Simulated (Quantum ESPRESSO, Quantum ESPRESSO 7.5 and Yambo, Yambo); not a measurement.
# Quasiparticle gap of RbBr (Fm-3m) in Yambo

Aim: the G0W0 gap of RbBr (Fm-3m) on PBE, step by step.

Method: PBE and many-body steps on it, plane waves, in Quantum ESPRESSO 7.5 and Yambo 5.3.0.

The database entry behind the starting cell differs from later determinations by our own check (about 0.5 % short), so it need not match the best structure at ambient conditions.

## Step 1: The starting structure

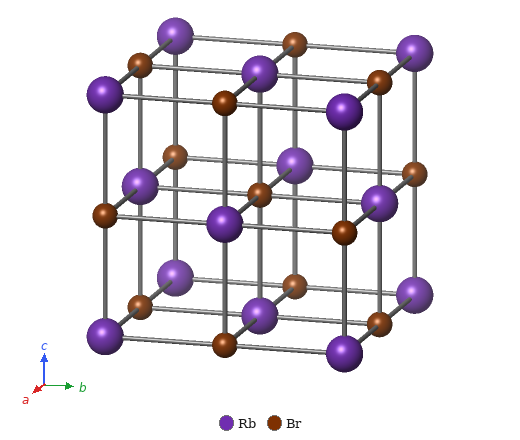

Start, viewed slightly off an axis; rubidium purple, bromine brown. This picture shows the conventional cell, with its axes. Some periodic images of atoms are drawn too.

The cell and positions come from the Crystallography Open Database and are kept as given unless a step says otherwise.

## Step 2: Ground state

This step: Quantum ESPRESSO 7.5; DFT, PBE, plane waves, norm-conserving pseudopotentials.

The ground-state density comes first.

pw.in reads:

```
&control
  calculation = 'scf'
  prefix = 'x'
  outdir = 'o'
  pseudo_dir = 'pseudo'
/
&system
  ibrav = 0
  nat = 2
  ntyp = 2
  ecutwfc = 76.0
  nbnd = 18
  force_symmorphic = .true.
/
&electrons
  conv_thr = 1e-10
  electron_maxstep = 80
  mixing_beta = 0.5
/
ATOMIC_SPECIES
  Rb 85.468 Rb.upf
  Br 79.904 Br.upf
CELL_PARAMETERS angstrom
  0.0000000000 3.4270000000 3.4270000000
  3.4270000000 0.0000000000 3.4270000000
  3.4270000000 3.4270000000 -0.0000000000
ATOMIC_POSITIONS crystal
  Rb 0.0000000000 0.0000000000 0.0000000000
  Br 0.5000000000 0.5000000000 0.5000000000
K_POINTS automatic
  6 6 6 0 0 0
```

Launch:

```sh
OMP_NUM_THREADS=1 mpirun -n 4 pw.x -nk 4 -in pw.in > pw.out
```

The log of the run:

```text
Program PWSCF v.7.5 starts

     This program is part of the open-source Quantum ESPRESSO suite
     for quantum simulation of materials; please cite
         "P. Giannozzi et al., J. Phys.:Condens. Matter 21 395502 (2009);
         "P. Giannozzi et al., J. Phys.:Condens. Matter 29 465901 (2017);
         "P. Giannozzi et al., J. Chem. Phys. 152 154105 (2020);
     in publications or presentations arising from this work. More details at
     Message from routine setup:
     using ibrav=0 with symmetry is DISCOURAGED, use correct ibrav instead

     G-vector sticks info

     bravais-lattice index     =            0
     lattice parameter (alat)  =       9.1586  a.u.
     unit-cell volume          =     543.2114 (a.u.)^3
     number of atoms/cell      =            2
     number of atomic types    =            2
     number of electrons       =        26.00
     number of Kohn-Sham states=           18
     kinetic-energy cutoff     =      76.0000  Ry
     charge density cutoff     =     304.0000  Ry
     scf convergence threshold =      1.0E-10
     mixing beta               =       0.5000
     number of iterations used =            8  plain     mixing
     Exchange-correlation= PBE
                           (   1   4   3   4   0   0   0)

     celldm(1)=   9.158576  celldm(2)=   0.000000  celldm(3)=   0.000000
     celldm(4)=   0.000000  celldm(5)=   0.000000  celldm(6)=   0.000000

     crystal axes: (cart. coord. in units of alat)
               a(1) = (   0.000000   0.707107   0.707107 )
               a(2) = (   0.707107   0.000000   0.707107 )
               a(3) = (   0.707107   0.707107  -0.000000 )

     reciprocal axes: (cart. coord. in units 2 pi/alat)
               b(1) = ( -0.707107  0.707107  0.707107 )
               b(2) = (  0.707107 -0.707107  0.707107 )
               b(3) = (  0.707107  0.707107 -0.707107 )
     Pseudo is Norm-conserving + core correction, Zval =  9.0
     Generated using ONCVPSP code by D. R. Hamann
     Using radial grid of 2308 points,  6 beta functions with:
     Pseudo is Norm-conserving + core correction, Zval = 17.0
     Generated using ONCVPSP code by D. R. Hamann
     Using radial grid of 1098 points,  6 beta functions with:
     Rb                9.00    85.46800     Rb( 1.00)
     Br               17.00    79.90400     Br( 1.00)

     48 Sym. Ops., with inversion, found

   Cartesian axes

     site n.     atom                  positions (alat units)
         1        Rb     tau(   1) = (   0.0000000   0.0000000   0.0000000  )
         2        Br     tau(   2) = (   0.7071068   0.7071068   0.7071068  )

     number of k points=    16
                       cart. coord. in units 2pi/alat
        k(    1) = (   0.0000000   0.0000000   0.0000000), wk =   0.0092593
        k(    2) = (   0.1178511   0.1178511  -0.1178511), wk =   0.0740741
        k(    3) = (   0.2357023   0.2357023  -0.2357023), wk =   0.0740741
        k(    4) = (  -0.3535534  -0.3535534   0.3535534), wk =   0.0370370
        k(    5) = (   0.2357023   0.0000000  -0.0000000), wk =   0.0555556
        k(    6) = (   0.3535534   0.1178511  -0.1178511), wk =   0.2222222
        k(    7) = (  -0.2357023  -0.4714045   0.4714045), wk =   0.2222222
        k(    8) = (  -0.1178511  -0.3535534   0.3535534), wk =   0.2222222
        k(    9) = (   0.0000000  -0.2357023   0.2357023), wk =   0.1111111
        k(   10) = (   0.4714045   0.0000000  -0.0000000), wk =   0.0555556
     [... 4 further rows ...]
        k(   15) = (  -0.1178511  -0.3535534   0.5892557), wk =   0.2222222
        k(   16) = (  -0.7071068   0.2357023   0.0000000), wk =   0.1111111

     Dense  grid:    48671 G-vectors     FFT dimensions: (  54,  54,  54)

     Initial potential from superposition of free atoms

     starting charge      25.9752, renormalised to      26.0000
     Starting wfcs are   14 randomized atomic wfcs +    4 random wfcs

     per-process dynamical memory:    42.0 Mb

     Self-consistent Calculation

     iteration #  1     ecut=    76.00 Ry     beta= 0.50

     Threshold (ethr) on eigenvalues was too large:
     Diagonalizing with lowered threshold

     total energy              =    -325.15258804 Ry
     estimated scf accuracy    <       0.04918918 Ry

     iteration #  2     ecut=    76.00 Ry     beta= 0.50

     total energy              =    -325.16242894 Ry
     estimated scf accuracy    <       0.00291083 Ry

     iteration #  3     ecut=    76.00 Ry     beta= 0.50

     total energy              =    -325.16295240 Ry
     estimated scf accuracy    <       0.00065592 Ry

     iteration #  4     ecut=    76.00 Ry     beta= 0.50

     total energy              =    -325.16304432 Ry
     estimated scf accuracy    <       0.00002130 Ry

     iteration #  5     ecut=    76.00 Ry     beta= 0.50

     total energy              =    -325.16305109 Ry
     estimated scf accuracy    <       0.00000826 Ry

     iteration #  6     ecut=    76.00 Ry     beta= 0.50

     total energy              =    -325.16305317 Ry
     estimated scf accuracy    <       0.00000010 Ry

     iteration #  7     ecut=    76.00 Ry     beta= 0.50

     total energy              =    -325.16305322 Ry
     estimated scf accuracy    <          2.6E-09 Ry

     iteration #  8     ecut=    76.00 Ry     beta= 0.50

     total energy              =    -325.16305322 Ry
     estimated scf accuracy    <          2.4E-09 Ry

     iteration #  9     ecut=    76.00 Ry     beta= 0.50

     total energy              =    -325.16305323 Ry
     estimated scf accuracy    <          2.6E-10 Ry

     iteration # 10     ecut=    76.00 Ry     beta= 0.50

     End of self-consistent calculation

          k = 0.0000 0.0000 0.0000 (  5985 PWs)   bands (ev):

   -55.9828 -55.9828 -55.9808 -55.9808 -55.9808 -22.2901 -10.0526  -6.3615
    -6.3615  -6.3615   2.1322   2.1322   2.1322   6.4965   9.4189   9.4189
     9.4189  10.3081

          k = 0.1179 0.1179-0.1179 (  6099 PWs)   bands (ev):

   -55.9828 -55.9828 -55.9808 -55.9808 -55.9808 -22.2877 -10.0634  -6.3634
    -6.3634  -6.3495   1.8288   2.0377   2.0377   7.1363   9.2855   9.7469
     9.7469  10.7146

          k = 0.2357 0.2357-0.2357 (  6084 PWs)   bands (ev):

   -55.9828 -55.9828 -55.9808 -55.9808 -55.9808 -22.2830 -10.0847  -6.3672
    -6.3672  -6.3258   1.3478   1.8610   1.8610   8.3844   9.4406  10.6605
    10.6605  11.7308

          k =-0.3536-0.3536 0.3536 (  6116 PWs)   bands (ev):

     [... further k-points ...]

     highest occupied, lowest unoccupied level (ev):     2.1322    6.4965

!    total energy              =    -325.16305323 Ry
     estimated scf accuracy    <          5.2E-11 Ry

     The total energy is the sum of the following terms:
     one-electron contribution =    -217.74047561 Ry
     hartree contribution      =     108.04149937 Ry
     xc contribution           =     -58.74476161 Ry
     ewald contribution        =    -156.71931538 Ry

     convergence has been achieved in  10 iterations

     XML data file, charge density, pseudopotentials, collected wavefunctions

=------------------------------------------------------------------------------=
   JOB DONE.
=------------------------------------------------------------------------------=
```

It took 13 s on 4 MPI ranks of Arm Neoverse V1, shared host; peak memory 0.32 GiB.

This step gave:

```
total energy               : -4424.0687 eV
gap                        : 4.364 eV
k of the valence top       : 0, 0, 0
k of the conduction bottom : 0, 0, 0
least direct gap           : 4.364 eV
```

The gap is direct, at Γ.

## Step 3: Bands along the symmetry lines

Levels along a band path, at the cheap level, show where the edges lie and whether the meshes to come will hold them.

pw.in reads:

```
&control
  calculation = 'bands'
  prefix = 'x'
  outdir = 'o'
  pseudo_dir = 'pseudo'
/
&system
  ibrav = 0
  nat = 2
  ntyp = 2
  ecutwfc = 76.0
  nbnd = 19
  force_symmorphic = .true.
/
&electrons
  conv_thr = 1e-9
  electron_maxstep = 80
  diago_full_acc = .true.
  diago_thr_init = 5e-6
/
ATOMIC_SPECIES
  Rb 85.468 Rb.upf
  Br 79.904 Br.upf
CELL_PARAMETERS angstrom
  0.0000000000 3.4270000000 3.4270000000
  3.4270000000 0.0000000000 3.4270000000
  3.4270000000 3.4270000000 -0.0000000000
ATOMIC_POSITIONS crystal
  Rb 0.0000000000 0.0000000000 0.0000000000
  Br 0.5000000000 0.5000000000 0.5000000000
K_POINTS crystal
  50
  0.00000000 0.00000000 0.00000000 1
  0.06250000 0.00000000 0.06250000 1
  0.12500000 0.00000000 0.12500000 1
  0.18750000 0.00000000 0.18750000 1
  0.25000000 0.00000000 0.25000000 1
  0.31250000 0.00000000 0.31250000 1
  0.37500000 0.00000000 0.37500000 1
  0.43750000 0.00000000 0.43750000 1
  0.50000000 0.00000000 0.50000000 1
  0.51562500 0.03125000 0.51562500 1
  0.53125000 0.06250000 0.53125000 1
  0.54687500 0.09375000 0.54687500 1
  0.56250000 0.12500000 0.56250000 1
  0.57812500 0.15625000 0.57812500 1
  0.59375000 0.18750000 0.59375000 1
  0.60937500 0.21875000 0.60937500 1
  0.62500000 0.25000000 0.62500000 1
  0.37500000 0.37500000 0.75000000 1
  0.32812500 0.32812500 0.65625000 1
  0.28125000 0.28125000 0.56250000 1
  0.23437500 0.23437500 0.46875000 1
  0.18750000 0.18750000 0.37500000 1
  0.14062500 0.14062500 0.28125000 1
  0.09375000 0.09375000 0.18750000 1
  0.04687500 0.04687500 0.09375000 1
  0.00000000 0.00000000 0.00000000 1
  0.06250000 0.06250000 0.06250000 1
  0.12500000 0.12500000 0.12500000 1
  0.18750000 0.18750000 0.18750000 1
  0.25000000 0.25000000 0.25000000 1
  0.31250000 0.31250000 0.31250000 1
  0.37500000 0.37500000 0.37500000 1
  0.43750000 0.43750000 0.43750000 1
  0.50000000 0.50000000 0.50000000 1
  0.50000000 0.46875000 0.53125000 1
  0.50000000 0.43750000 0.56250000 1
  0.50000000 0.40625000 0.59375000 1
  0.50000000 0.37500000 0.62500000 1
  0.50000000 0.34375000 0.65625000 1
  0.50000000 0.31250000 0.68750000 1
  0.50000000 0.28125000 0.71875000 1
  0.50000000 0.25000000 0.75000000 1
  0.50000000 0.21875000 0.71875000 1
  0.50000000 0.18750000 0.68750000 1
  0.50000000 0.15625000 0.65625000 1
  0.50000000 0.12500000 0.62500000 1
  0.50000000 0.09375000 0.59375000 1
  0.50000000 0.06250000 0.56250000 1
  0.50000000 0.03125000 0.53125000 1
  0.50000000 0.00000000 0.50000000 1
```

The log of the run:

```text
[banner, memory and clock lines left out]
Program PWSCF v.7.5 starts

     Atomic positions and unit cell read from directory:
     o/x.save/

     Message from routine setup:
     using ibrav=0 with symmetry is DISCOURAGED, use correct ibrav instead

     G-vector sticks info

     bravais-lattice index     =            0
     lattice parameter (alat)  =       9.1586  a.u.
     unit-cell volume          =     543.2114 (a.u.)^3
     number of atoms/cell      =            2
     number of atomic types    =            2
     number of electrons       =        26.00
     number of Kohn-Sham states=           19
     kinetic-energy cutoff     =      76.0000  Ry
     charge density cutoff     =     304.0000  Ry
     Exchange-correlation= PBE
                           (   1   4   3   4   0   0   0)

     celldm(1)=   9.158576  celldm(2)=   0.000000  celldm(3)=   0.000000
     celldm(4)=   0.000000  celldm(5)=   0.000000  celldm(6)=   0.000000

     crystal axes: (cart. coord. in units of alat)
               a(1) = (   0.000000   0.707107   0.707107 )
               a(2) = (   0.707107   0.000000   0.707107 )
               a(3) = (   0.707107   0.707107  -0.000000 )

     reciprocal axes: (cart. coord. in units 2 pi/alat)
               b(1) = ( -0.707107  0.707107  0.707107 )
               b(2) = (  0.707107 -0.707107  0.707107 )
               b(3) = (  0.707107  0.707107 -0.707107 )
     Pseudo is Norm-conserving + core correction, Zval =  9.0
     Generated using ONCVPSP code by D. R. Hamann
     Using radial grid of 2308 points,  6 beta functions with:
     Pseudo is Norm-conserving + core correction, Zval = 17.0
     Generated using ONCVPSP code by D. R. Hamann
     Using radial grid of 1098 points,  6 beta functions with:
     Rb                9.00    85.46800     Rb( 1.00)
     Br               17.00    79.90400     Br( 1.00)

     48 Sym. Ops., with inversion, found

   Cartesian axes

     site n.     atom                  positions (alat units)
         1        Rb     tau(   1) = (   0.0000000   0.0000000   0.0000000  )
         2        Br     tau(   2) = (   0.7071068   0.7071068   0.7071068  )

     number of k points=    50
                       cart. coord. in units 2pi/alat
        k(    1) = (   0.0000000   0.0000000   0.0000000), wk =   0.0400000
        k(    2) = (   0.0000000   0.0883883   0.0000000), wk =   0.0400000
        k(    3) = (   0.0000000   0.1767767   0.0000000), wk =   0.0400000
[...]
[... 38 further rows ...]
        k(   49) = (   0.0441942   0.7071068   0.0000000), wk =   0.0400000
        k(   50) = (   0.0000000   0.7071068   0.0000000), wk =   0.0400000

     Dense  grid:    48671 G-vectors     FFT dimensions: (  54,  54,  54)

     The potential is recalculated from file :
     o/x.save/charge-density

     Starting wfcs are   14 randomized atomic wfcs +    5 random wfcs

     Band Structure Calculation

     End of band structure calculation

          k = 0.0000 0.0000 0.0000 (  5985 PWs)   bands (ev):

   -55.9826 -55.9826 -55.9807 -55.9807 -55.9807 -22.2901 -10.0526  -6.3615
    -6.3615  -6.3615   2.1322   2.1322   2.1322   6.4965   9.4189   9.4189
     9.4189  10.3081  10.3082

          k = 0.0000 0.0884 0.0000 (  6070 PWs)   bands (ev):

   -55.9826 -55.9826 -55.9807 -55.9807 -55.9807 -22.2896 -10.0546  -6.3642
[...]
9.5187  10.3390  10.4338

          k = 0.0000 0.1768 0.0000 (  6066 PWs)   bands (ev):

[...]
9.8118  10.4295  10.7897

          k =-0.0000 0.2652 0.0000 (  6074 PWs)   bands (ev):

[...]
k = 0.0000 0.4419-0.0000 (  6090 PWs)   bands (ev):

[...]
k =-0.0000 0.5303 0.0000 (  6086 PWs)   bands (ev):

[...]
k = 0.0000 0.6187-0.0000 (  6086 PWs)   bands (ev):

[...]
k = 0.4640 0.4640-0.0000 (  6051 PWs)   bands (ev):

[...]
k = 0.3315 0.3315-0.0000 (  6079 PWs)   bands (ev):

[...]
k = 0.3094 0.7071-0.0000 (  6052 PWs)   bands (ev):

[...]
k = 0.2210 0.7071-0.0000 (  6066 PWs)   bands (ev):

[...]
k = 0.1768 0.7071-0.0000 (  6062 PWs)   bands (ev):

[...]
k = 0.0442 0.7071 0.0000 (  6056 PWs)   bands (ev):

[...]
11.3692  11.5546  12.9881

          k = 0.0000 0.7071 0.0000 (  6074 PWs)   bands (ev):

   -55.9826 -55.9826 -55.9807 -55.9807 -55.9807 -22.2780  -9.9993  -6.5435
    -6.4335  -6.4335   1.6599   1.9738   1.9738   7.7485   9.2663  11.3356
    11.3440  11.5759  12.9667

     XML data file, pseudopotentials, collected wavefunctions
```

Run time: 13 s. Hardware: 4 MPI ranks; peak memory 0.27 GiB; 52 s of CPU time.

Numbers from this step:

```
gap                        : 4.364 eV
k of the valence top       : 0, 0, 0
k of the conduction bottom : 0, 0, 0
least direct gap           : 4.364 eV
```

The gap is 4.364 eV, as in the run before at this level.

Electronic bands along the path, in eV, zero at the top of the highest filled band:

```
    point  band 10  band 11  band 12  band 13  band 14  band 15  band 16  band 17
        Γ    -8.49     0.00     0.00     0.00     4.36     7.29     7.29     7.29
        X    -8.57    -0.47    -0.16    -0.16     5.62     7.13     9.20     9.21
        U    -8.52    -0.49    -0.41    -0.26     6.35     8.13     8.16     8.87
jump to K    -8.52    -0.49    -0.41    -0.26     6.35     8.13     8.16     8.87
        Γ    -8.49     0.00     0.00     0.00     4.36     7.29     7.29     7.29
        L    -8.45    -0.99    -0.35    -0.35     6.82     7.72     9.49     9.49
        W    -8.48    -0.49    -0.35    -0.35     7.09     7.09     8.27     8.62
        X    -8.57    -0.47    -0.16    -0.16     5.62     7.13     9.20     9.21
```

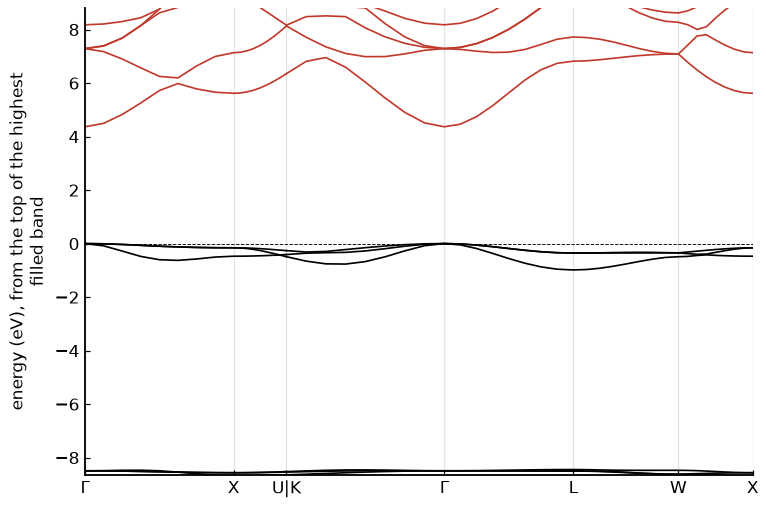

Electronic bands along the path; lines of filled and empty bands in two colours.

(Part 1 of 2 ends here.)

[Paths, hosts, dates, memory and timing lines, banners, echoed tables and standing remarks are left out of the program output.]

[Logs are printed without paths, hosts, clocks, repeated set-up lines and the standing remarks that a program may print on its own settings, such as how far it seeks lower states.]

[Runs of the session that timed out or met a known fault of the program may be left out.]

[Hosts, paths, dates, database ids (printed as entryN), source tags and the programs' standing remarks are cut or masked in the printed files.]
